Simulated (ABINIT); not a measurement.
# AgBr (Fm-3m): G0W0 with ABINIT, start to end, part 2 of 2

Wanted: ground state, empty states, screening and self-energy for AgBr (Fm-3m).

ABINIT 10.8.3; PBE and many-body steps on it, plane waves. Known limits of the many-body steps: not at the basis limit; screening head approximate; d shell near the gap, gap tends to lie low; coarse k mesh.

So far. Step 2 (Ground state): The gap is indirect, with the least direct gap 1.84 eV higher. Step 3 (Bands along the symmetry lines): The gap is 0.588 eV, as in the run before at this level.

The database entry behind the starting cell differs from later determinations by our own check (about 0.6 % short of the room-temperature cell), so it need not match the best structure at ambient conditions.

## 4. Empty states on the mesh, 4×4×4 mesh, 228 bands

Level of this step: DFT, PBE with spin-orbit coupling, plane waves, norm-conserving pseudopotentials (ABINIT).

The sums over transitions need many empty states on a uniform mesh; this step solves for them.

File run.abi:

```
acell 3*1.0 Angstrom
rprim 
  -0.000000000000 2.870150000000 2.870150000000
  2.870150000000 0.000000000000 2.870150000000
  2.870150000000 2.870150000000 0.000000000000
ntypat 2
znucl 47 35
natom 2
typat 1 2
xred 
  0.000000000000 0.000000000000 0.000000000000
  0.500000000000 0.500000000000 0.500000000000
pp_dirpath "pseudos"
pseudos "Ag.upf, Br.upf"
ecut 37
nspinor 2
ngkpt 4 4 4
nshiftk 1
shiftk 0 0 0
kptopt 1
chksymbreak 0
iscf -2
irdden 1
istwfk *1
nband 228
nbdbuf 20
tolwfr 1e-09
nstep 60
prtvol 0
indata_prefix "in"
outdata_prefix "out"
tmpdata_prefix "tmp"
```

Run with:

```sh
$ OMP_NUM_THREADS=1 mpirun -n 4 abinit run.abi > log
```

Numbers of over 12 decimals in the logs are rounded to 6 here.

What it wrote:

```text
.Version 10.8.3 of ABINIT. v10.8.2 released Aug 2026.

 Symmetries : space group Fm -3 m (#225); Bravais cF (face-center cubic)
[... echo of the input left out ...]
== DATASET  1 ==================================================================
-   mpi_nproc: 4, omp_nthreads: 1 (-1 if OMP is not activated)

--- !DatasetInfo
iteration_state: {dtset: 1, }
dimensions: {natom: 2, nkpt: 8, mband: 228, nsppol: 1, nspinor: 2, nspden: 1, mpw: 3479, }
cutoff_energies: {ecut:  37.0, pawecutdg:  -1.0, }
electrons: {nelect:   2.60000000E+01, charge:   0.00000000E+00, occopt:   1.00000000E+00, tsmear:   1.00000000E-02, }

 Real(R)+Recip(G) space primitive vectors, cartesian coordinates (Bohr,Bohr^-1):
 R(1)=  0.0000000  5.4237974  5.4237974  G(1)= -0.0921863  0.0921863  0.0921863
 R(2)=  5.4237974  0.0000000  5.4237974  G(2)=  0.0921863 -0.0921863  0.0921863
 R(3)=  5.4237974  5.4237974  0.0000000  G(3)=  0.0921863  0.0921863 -0.0921863
 Unit cell volume ucvol=  3.1910998E+02 bohr^3
 Angles (23,13,12)=  6.00000000E+01  6.00000000E+01  6.00000000E+01 degrees

 getcut: wavevector=  0.0000  0.0000  0.0000  ngfft=  45  45  45
         ecut(hartree)=     37.000   => boxcut(ratio)=   2.09492

--- Pseudopotential description ------------------------------------------------
- Ag Generated using ONCVPSP code by D. R. Hamann
- 47.00000  19.00000  180423                  znucl, zion, pspdat
12 -101130 2 -1 1538                          pspcod,pspxc,lmax,lloc,mmax
     nproj     2     4     3     0
     spin-orbit psp
        nprojso     4     3     0
  pspatm : epsatm=   27.57090862
         --- l  ekb(1:nproj) -->
             0   -0.417598    9.560282
             1    3.421747   -0.133403   -0.005404    0.000059
             2   -1.590543   -0.389496   -0.000033
  spin-orbit 1    0.378644   -0.145753    0.014436   -0.000735
  spin-orbit 2    0.045013    0.011481   -0.000579
 pspatm: atomic psp has been read  and splines computed

- Br Generated using ONCVPSP code by D. R. Hamann
- 35.00000   7.00000  180423                  znucl, zion, pspdat
12 -101130 2 -1 1110                          pspcod,pspxc,lmax,lloc,mmax
     nproj     2     3     3     0
     spin-orbit psp
        nprojso     4     4     0
  pspatm : epsatm=   11.65225461
         --- l  ekb(1:nproj) -->
             0    0.878030    8.455347
             1    5.296960    0.884184    0.010490
             2    2.601663    0.386433    0.000588
  spin-orbit 1    0.408712   -0.253934    0.061012   -0.000372
  spin-orbit 2    0.108928   -0.011508    0.005488   -0.000068
 pspatm: atomic psp has been read  and splines computed

--------------------------------------------------------------------------------

================================================================================
 prteigrs : about to open file out_EIG
 Non-SCF case, kpt    1 (  0.00000  0.00000  0.00000), residuals and eigenvalues=
  1.85E-10  9.41E-10  2.34E-10  3.47E-10  2.40E-10  2.43E-10  1.75E-10  3.95E-10
  5.61E-10  7.67E-10  9.07E-11  1.70E-10  1.21E-10  1.57E-10  1.43E-10  1.87E-10
  1.09E-10  1.68E-10  1.50E-10  1.97E-10  3.66E-11  8.95E-10  3.26E-11  4.50E-10
[...]
5.78E-07  1.54E-05  3.26E-05  8.77E-04
 -3.1304E+00 -3.1304E+00 -1.9196E+00 -1.9196E+00 -1.7329E+00 -1.7329E+00
 -1.7329E+00 -1.7329E+00 -3.7384E-01 -3.7384E-01  6.5698E-02  6.5698E-02
  6.5698E-02  6.5698E-02  8.5167E-02  8.5167E-02  8.5211E-02  8.5211E-02
[...]
3.2685E+00  3.2685E+00  3.2685E+00  3.2685E+00  3.2685E+00  3.2685E+00
  3.3114E+00  3.3118E+00  3.3151E+00  3.3152E+00  3.3153E+00  3.3190E+00
 prteigrs : prtvol=0 or 1, do not print more k-points.

--- !ResultsGS
iteration_state: {dtset: 1, }
comment   : Summary of ground state results
lattice_vectors:
- [ -0.0000000,   5.4237974,   5.4237974, ]
- [  5.4237974,   0.0000000,   5.4237974, ]
- [  5.4237974,   5.4237974,   0.0000000, ]
lattice_lengths: [   7.67041,    7.67041,    7.67041, ]
lattice_angles: [ 60.000,  60.000,  60.000, ] # degrees, (23, 13, 12)
lattice_volume:   3.1910998E+02
convergence: {deltae:  0.000E+00, res2:  0.000E+00, residm:  9.985E-10, diffor:  0.000E+00, }
etotal    :  -1.70761839E+02
entropy   :   0.00000000E+00
fermie    :   1.83463217E-01
cartesian_stress_tensor: null
pressure_GPa: null
xred      :
- [  0.0000E+00,   0.0000E+00,   0.0000E+00, Ag]
- [  5.0000E-01,   5.0000E-01,   5.0000E-01, Br]
cartesian_forces: null
force_length_stats: {min: null, max: null, mean: null, }

 Integrated electronic density in atomic spheres:
 ------------------------------------------------
 Atom  Sphere_radius  Integrated_density
    1        2.00000         16.39602431
    2        2.00000          4.20780313
================================================================================

 ----iterations are completed or convergence reached----

 Mean square residual over all n,k,spin=   36.668E-11; max=  99.854E-11
 reduced coordinates (array xred) for    2 atoms
       0.000000000000      0.000000000000      0.000000000000
       0.500000000000      0.500000000000      0.500000000000

 cartesian coordinates (angstrom) at end:
    1      0.000000     0.000000     0.000000
    2      2.870150     2.870150     2.870150
 length scales=  1.889726125908  1.889726125908  1.889726125908 bohr
              =  1.000000000000  1.000000000000  1.000000000000 angstroms
 prteigrs : about to open file out_EIG
 Eigenvalues (hartree) for nkpt=   8  k points:
 kpt#   1, nband=228, wtk=  0.01563, kpt=  0.0000  0.0000  0.0000 (reduced coord)
[...]
3.18098    3.18098    3.18098    3.18098    3.20614    3.20614    3.20614    3.20614
   3.26849    3.26849    3.26849    3.26849    3.26850    3.26851    3.31136    3.31179
   3.31512    3.31515    3.31529    3.31905
 prteigrs : prtvol=0 or 1, do not print more k-points.

== END DATASET(S) ==============================================================
================================================================================

 -outvars: echo values of variables after computation  --------
            nband         228
             nkpt           8
          spgroup         225
 [... the other variables as echoed above ...]

 Calculation completed.
```

It took 3.2 min on 4 MPI ranks of Arm Neoverse V1, shared host; peak memory 0.59 GiB; 13 min of CPU time.

Numbers from this step:

- gap: 0.5878 eV
- k of the valence top: 0.5, 0, 0
- k of the conduction bottom: 0, 0, 0
- least direct gap: 2.426 eV
- k points computed: 8
- lowest point of the top converged band, above the valence top: 80.6965 eV

On this mesh the gap is 0.588 eV.

## 5. Screening, 4×4×4 mesh, 208 bands, screening to 149.7 eV

The RPA dielectric matrix is built and inverted for each q.

This step: RPA screening on PBE with spin-orbit coupling, plane waves, norm-conserving pseudopotentials.

run.abi, as its differences from that of step 4:

```diff
@@ -21,10 +21,11 @@
 chksymbreak 0
-iscf -2
-irdden 1
 istwfk *1
-nband 228
-nbdbuf 20
-tolwfr 1e-09
-nstep 60
-prtvol 0
+occopt 1
+irdwfk 1
+optdriver 3
+nband 208
+ecuteps 5.5
+inclvkb 0
+awtr 1
+symchi 1
 indata_prefix "in"
```

What it wrote:

```text
.Version 10.8.3 of ABINIT. v10.8.2 released Aug 2026.

 Symmetries : space group Fm -3 m (#225); Bravais cF (face-center cubic)
[... echo of the input left out ...]
== DATASET  1 ==================================================================
-   mpi_nproc: 4, omp_nthreads: 1 (-1 if OMP is not activated)

--- !DatasetInfo
iteration_state: {dtset: 1, }
dimensions: {natom: 2, nkpt: 8, mband: 208, nsppol: 1, nspinor: 2, nspden: 1, mpw: 3479, }
cutoff_energies: {ecut:  37.0, pawecutdg:  -1.0, }
electrons: {nelect:   2.60000000E+01, charge:   0.00000000E+00, occopt:   1.00000000E+00, tsmear:   1.00000000E-02, }

 SCREENING: Calculation of the susceptibility and dielectric matrices

 Based on a program developped by R.W. Godby, V. Olevano, G. Onida, and L. Reining.
 Incorporated in ABINIT by V. Olevano, G.-M. Rignanese, and M. Torrent.
.Using double precision arithmetic ; gwpc =  8

[... cell and pseudopotentials left out ...]
--------------------------------------------------------------------------------

 ==== K-mesh for the wavefunctions ====
 Number of points in the irreducible wedge :     8
[... list of points left out ...]
 Together with 48 symmetry operations and time-reversal symmetry
 yields    64 points in the full Brillouin Zone.

 ==== Q-mesh for the screening function ====
 Number of points in the irreducible wedge :     8
[... list of points left out ...]
 Together with 48 symmetry operations and time-reversal symmetry
 yields    64 points in the full Brillouin Zone.

 setmesh: FFT mesh size selected  =    30x   30x   30
          total number of points  =        27000

 vcoul_init : cutoff-mode = AUXILIARY_FUNCTION
 q-points for optical limit:   1
     1)      0.000010    0.000020    0.000030

- screening: taking advantage of time-reversal symmetry
- Maximum band index for partially occupied states nbvw = 26
- Remaining bands to be divided among processors   nbcw = 182
- Number of bands treated by each node ~45

 Number of electrons calculated from density =   26.0000; Expected =   26.0000
 average of density, n =  0.081477
 r_s =    1.4310
 omega_plasma =   27.5342 [eV]

 calculating chi0 at frequencies [eV] :
  1    0.000000E+00    0.000000E+00
  2    0.000000E+00    2.753418E+01

--------------------------------------------------------------------------------
  q-point number  1        q = ( 0.000000, 0.000000, 0.000000) [r.l.u.]
--------------------------------------------------------------------------------
[... chi0 elements left out ...]
 For q-point:  0.000010 0.000020 0.000030
  dielectric constant =   6.8618
  dielectric constant without local fields =   7.4001

  Average fulfillment of the sum rule on Im[epsilon] for q-point    1 :     67.35  [%]
[... wings left out ...]
  q-point number  2        q = ( 0.250000, 0.000000, 0.000000) [r.l.u.]
--------------------------------------------------------------------------------
[... chi0 elements left out ...]
  Average fulfillment of the sum rule on Im[epsilon] for q-point    2 :     80.67  [%]

 [... 6 further q-points ...]
```

The job ended after 4.1 min (4 MPI ranks; peak memory 2.5 GiB).

Numbers from this step:

| Item | Value |
| --- | --- |
| ε∞ with local fields, on this mesh, along the program's q direction | 6.862 |
| the same without local fields | 7.400 |
| plasma frequency | 27.53 eV |
| plane waves in the screening matrix | 181 |

Local fields lower ε∞ by 7 %. On a Γ-centred mesh this coarse the value itself is usually too large, while a short band sum pulls it down.

## 6. Self-energy, 4×4×4 mesh, 208 bands, screening to 149.7 eV

The self-energy is evaluated for the states that the input lists, and the levels follow from it, in one-shot runs by the linearised quasiparticle equation.

This step: G0W0 on PBE with spin-orbit coupling, plane waves, norm-conserving pseudopotentials.

run.abi, as its differences from that of step 5:

```diff
@@ -24,8 +24,17 @@
 irdwfk 1
-optdriver 3
+optdriver 4
 nband 208
+gwcalctyp 0
+ecutsigx 37
+symsigma 0
+nkptgw 2
+kptgw 
+  0.5000000000 0.0000000000 0.0000000000
+  0.0000000000 0.0000000000 0.0000000000
+bdgw 
+  23 30
+  23 32
 ecuteps 5.5
-inclvkb 0
-awtr 1
-symchi 1
+irdscr 1
+ppmodel 1
 indata_prefix "in"
```

What it wrote:

```text
.Version 10.8.3 of ABINIT. v10.8.2 released Aug 2026.

 Symmetries : space group Fm -3 m (#225); Bravais cF (face-center cubic)
[... echo of the input left out ...]
== DATASET  1 ==================================================================
-   mpi_nproc: 4, omp_nthreads: 1 (-1 if OMP is not activated)

--- !DatasetInfo
iteration_state: {dtset: 1, }
dimensions: {natom: 2, nkpt: 8, mband: 208, nsppol: 1, nspinor: 2, nspden: 1, mpw: 3479, }
cutoff_energies: {ecut:  37.0, pawecutdg:  -1.0, }
electrons: {nelect:   2.60000000E+01, charge:   0.00000000E+00, occopt:   1.00000000E+00, tsmear:   1.00000000E-02, }

 SIGMA: Calculation of the GW corrections

 Based on a program developped by R.W. Godby, V. Olevano, G. Onida, and L. Reining.
 Incorporated in ABINIT by V. Olevano, G.-M. Rignanese, and M. Torrent.
.Using double precision arithmetic ; gwpc =  8

[... cell and pseudopotentials left out ...]
--------------------------------------------------------------------------------

 ==== K-mesh for the wavefunctions ====
 Number of points in the irreducible wedge :     8
[... list of points left out ...]
 Together with 48 symmetry operations and time-reversal symmetry
 yields    64 points in the full Brillouin Zone.

 ==== Q-mesh for screening function ====
 Number of points in the irreducible wedge :     8
[... list of points left out ...]
 Together with 48 symmetry operations and time-reversal symmetry
 yields    64 points in the full Brillouin Zone.

 vcoul_init : cutoff-mode = AUXILIARY_FUNCTION
 q-points for optical limit:   1
     1)      0.000010    0.000020    0.000030
 setmesh: FFT mesh size selected  =    45x   45x   45
          total number of points  =        91125

 Number of electrons calculated from density =   26.0000; Expected =   26.0000
 average of density, n =  0.081477
 r_s =    1.4310
 omega_plasma =   27.5342 [eV]

 === KS Band Gaps ===
  >>>> For spin  1
   Minimum direct gap =   2.4257 [eV], located at k-point      :   0.0000  0.0000  0.0000
   Fundamental gap    =   0.5876 [eV], Top of valence bands at :   0.5000  0.0000  0.0000
                                       Bottom of conduction at :   0.0000  0.0000  0.0000
 SIGMA fundamental parameters:
 PLASMON POLE MODEL  1
 number of plane-waves for SigmaX                 3479
 number of plane-waves for SigmaC and W            181
 number of plane-waves for wavefunctions          3479
 number of bands                                   208
 number of independent spin polarizations            1
 number of spinorial components                      2
 number of k-points in IBZ                           8
 number of q-points in IBZ                           8
 number of symmetry operations                      48
 number of k-points in BZ                           64
 number of q-points in BZ                           64
 number of frequencies for dSigma/dE                 9
 frequency step for dSigma/dE [eV]                0.25
 number of omega for Sigma on real axis              0
 max omega for Sigma on real axis  [eV]           0.00
 zcut for avoiding poles [eV]                     0.10

 EPSILON^-1 parameters (SCR file):
 dimension of the eps^-1 matrix on file            181
 dimension of the eps^-1 matrix used               181
 number of plane-waves for wavefunctions          3479
 number of bands                                   208
 number of q-points in IBZ                           8
 number of frequencies                               2
 number of real frequencies                          1
 number of imag frequencies                          1

 matrix elements of self-energy operator (all in [eV])

 Perturbative Calculation

--- !SelfEnergy_ee
iteration_state: {dtset: 1, }
kpoint     : [   0.500,    0.000,    0.000, ]
spin       : 1
KS_gap     :    3.644
QP_gap     :    4.383
Delta_QP_KS:    0.740
data: !SigmaeeData |
     Band     E0 <VxcDFT>   SigX SigC(E0)      Z dSigC/dE  Sig(E)    E-E0       E
       23   4.847 -20.174 -24.532   3.610   0.798  -0.253 -20.771  -0.597   4.250
       24   4.847 -20.174 -24.532   3.610   0.798  -0.253 -20.771  -0.597   4.250
       25   4.992 -19.541 -23.691   3.391   0.800  -0.251 -20.148  -0.607   4.385
       26   4.992 -19.541 -23.691   3.391   0.800  -0.251 -20.148  -0.607   4.385
       27   8.636  -8.818  -4.771  -3.888   0.832  -0.202  -8.685   0.133   8.769
       28   8.636  -8.818  -4.771  -3.888   0.832  -0.202  -8.685   0.133   8.769
       29  11.505 -13.330  -7.298  -5.008   0.801  -0.249 -12.510   0.820  12.325
       30  11.505 -13.330  -7.298  -5.008   0.801  -0.249 -12.510   0.820  12.325

--- !SelfEnergy_ee
iteration_state: {dtset: 1, }
kpoint     : [   0.000,    0.000,    0.000, ]
spin       : 1
KS_gap     :    2.426
QP_gap     :    3.544
Delta_QP_KS:    1.118
data: !SigmaeeData |
     Band     E0 <VxcDFT>   SigX SigC(E0)      Z dSigC/dE  Sig(E)    E-E0       E
       23   3.154 -13.185 -16.588   2.396   0.799  -0.251 -13.990  -0.805   2.349
       24   3.154 -13.185 -16.603   2.403   0.799  -0.251 -13.997  -0.812   2.343
[...]
28   5.580 -10.608  -6.502  -3.732   0.826  -0.210 -10.299   0.309   5.889
       29  14.804 -11.395  -6.516  -4.303   0.820  -0.220 -10.923   0.472  15.276
       30  14.804 -11.395  -6.514  -4.304   0.820  -0.220 -10.922   0.473  15.278
       31  14.804 -11.395  -6.512  -4.305   0.820  -0.220 -10.921   0.474  15.279
       32  14.804 -11.395  -6.513  -4.304   0.820  -0.220 -10.922   0.473  15.278

== END DATASET(S) ==============================================================
================================================================================

 -outvars: echo values of variables after computation  --------
           etotal      0.0000000000E+00
            nband         208
             nkpt           8
          spgroup         225
 [... the other variables as echoed above ...]

 Calculation completed.
```

Run time: 4.4 min. Hardware: 4 MPI ranks; peak memory 2.1 GiB.

Numbers from this step:

| Item | Value |
| --- | --- |
| G0W0 gap on the points computed | 1.504 eV |
| starting gap on the mesh | 0.5878 eV |
| k of the valence top | 0.5, 0, 0 |
| k of the conduction bottom | 0, 0, 0 |
| Z at the valence top | 0.8 |
| Z at the conduction bottom | 0.826 |
| least direct G0W0 gap on the computed points | 3.54 eV |

The gap on the mesh goes from 0.59 eV to 1.50 eV, a correction of +0.92 eV.

Limits: finite bands, cutoff and mesh; screening head approximate; d shell near the gap, gap tends to lie low; coarse k mesh. v1 is the top filled band, c1 the lowest empty one. Levels before and after the correction, in eV, zero at the valence-band top of each column:

```tsv
	conduction bottom	valence top
Kohn-Sham	0.59	0.00
G0W0	1.50	0.00
```

```tsv
	level	energy (eV)
Kohn-Sham	(0.5 0 0) v3	-0.145
Kohn-Sham	(0.5 0 0) v2-v1	0.000
Kohn-Sham	(0.5 0 0) c1-c2	3.644
Kohn-Sham	(0.5 0 0) c3	6.513
Kohn-Sham	Γ v3-v1	-1.838
Kohn-Sham	Γ c1-c2	0.588
Kohn-Sham	Γ c3	9.812
G0W0	(0.5 0 0) v3	-0.135
G0W0	(0.5 0 0) v2-v1	0.000
G0W0	(0.5 0 0) c1-c2	4.384
G0W0	(0.5 0 0) c3	7.940
G0W0	Γ v3-v1	-2.042
G0W0	Γ c1-c2	1.504
G0W0	Γ c3	10.891
```

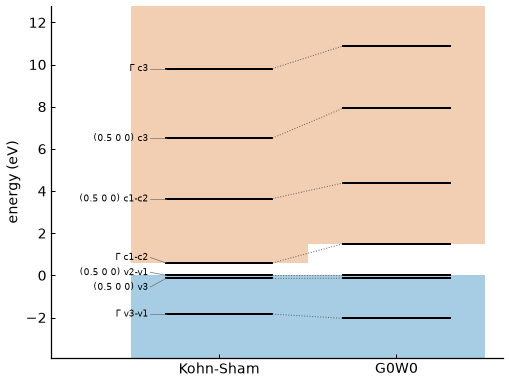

Levels before and after the correction. Shaded: valence and conduction bands.

## 7. Where the time went

Times are wall times on 4 MPI ranks of Arm Neoverse V1, shared host, good to a factor of about two.

```tsv
step	time	share	memory (GiB)
ground state	63 s	8 %	0.42
bands along the symmetry lines	52 s	6 %	0.43
empty states on the mesh	3.2 min	24 %	0.59
screening	4.1 min	30 %	2.5
self-energy	4.4 min	32 %	2.1
```

## 8. Summary of results

- PBE gap: 0.59 eV, indirect
- G0W0 gap on the mesh: 1.50 eV
- GW settings: 4×4×4 mesh, 208 bands, screening to 149.7 eV, Godby-Needs plasmon pole
- known limits: not at the basis limit; screening head approximate; d shell near the gap, gap tends to lie low; coarse k mesh

**Reading.** G0W0 moves the gap on the mesh from 0.59 eV to 1.50 eV (+0.92 eV), with Z of 0.80 and 0.83 at the edges. Local fields lower the RPA ε∞ on this mesh from 7.40 to 6.86; a Γ-centred mesh this coarse tends to raise both, most where the direct gap is narrow, while a short band sum lowers them. Only 2 of the mesh's irreducible points were corrected, so a valley elsewhere could overtake. Bands and cutoff are finite, so the gap is not at the basis limit. The miss can reach some tenths of an eV and take either sign; the mesh is an error of its own. In the G0W0 run levels were corrected at 2 k points alone, so a gap called «on the mesh» is the least over those, and an edge elsewhere would be missed. The 4×4×4 mesh is coarse for this cell, which bears on the long-range parts of exchange and screening. The long-wavelength limit of the screening leaves out the non-local commutator, which shifts ε∞. A d shell, filled or nearly so, lies near the gap. One-shot GW converges very slowly in bands there, not always from below, and on a semilocal start the gap tends to come out low; starts rich in exact exchange can overshoot instead.

[Paths, hosts, dates, memory and timing lines, banners, echoed tables and standing remarks are left out of the program output.]

[Logs are printed without paths, hosts, clocks, repeated set-up lines and the standing remarks that a program may print on its own settings, such as how far it seeks lower states.]

[Runs of the session that timed out or met a known fault of the program may be left out.]

[Hosts, paths, dates, database ids (printed as entryN), source tags and the programs' standing remarks are cut or masked in the printed files.]

[G0W0 gaps are taken among the corrected bands and points alone; a level outside them can change the order at an edge.]

[Where the unnamed code stands beside ABINIT at settings called matched, ABINIT's density can come from a denser mesh and the files from another edition; pairs whose starting gaps differed by over 0.03 eV were left out, so agreement reads better than it is.]
